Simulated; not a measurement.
# Bands of InP along high-symmetry lines, by element

InP, cubic, space group F4̄3m (No. 216); a = 5.861 Å. Computed with PBE (a plane-wave cutoff of 420 eV and 8 × 8 × 8 k-points). The size of the dots shows how much of each state lies on each element, as shares of the weight projected on atoms.

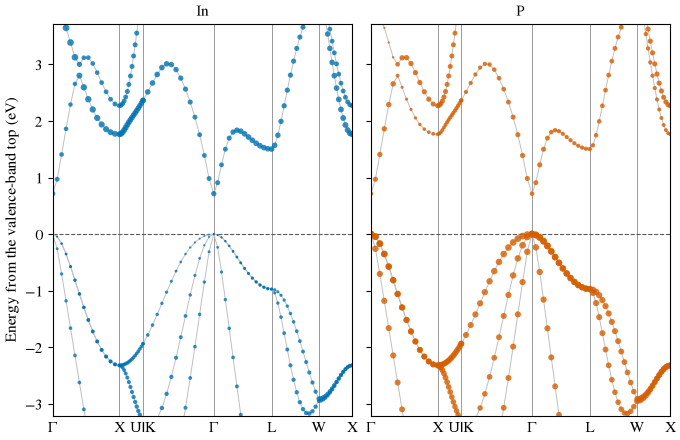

At the valence-band top, at Γ, 93 % of the weight lies on P and 7 % on In. At the conduction-band bottom, at Γ, 57 % of the weight lies on In and 43 % on P. Both band edges lie at Γ on this path. The smallest gap on the path, 0.71 eV, is a vertical one to within 0.01 eV. Spin–orbit coupling is left out; with In in the crystal it would split and shift some of these bands, gaps included.

Cost of the run (SCF, bands and DOS, PBE, InP, 2 atoms, k-mesh 8×8×8, cutoff 420 eV, dense mesh 14×14×14): 5.5 s of wall time on 2 threads of Arm Neoverse V2, shared host.
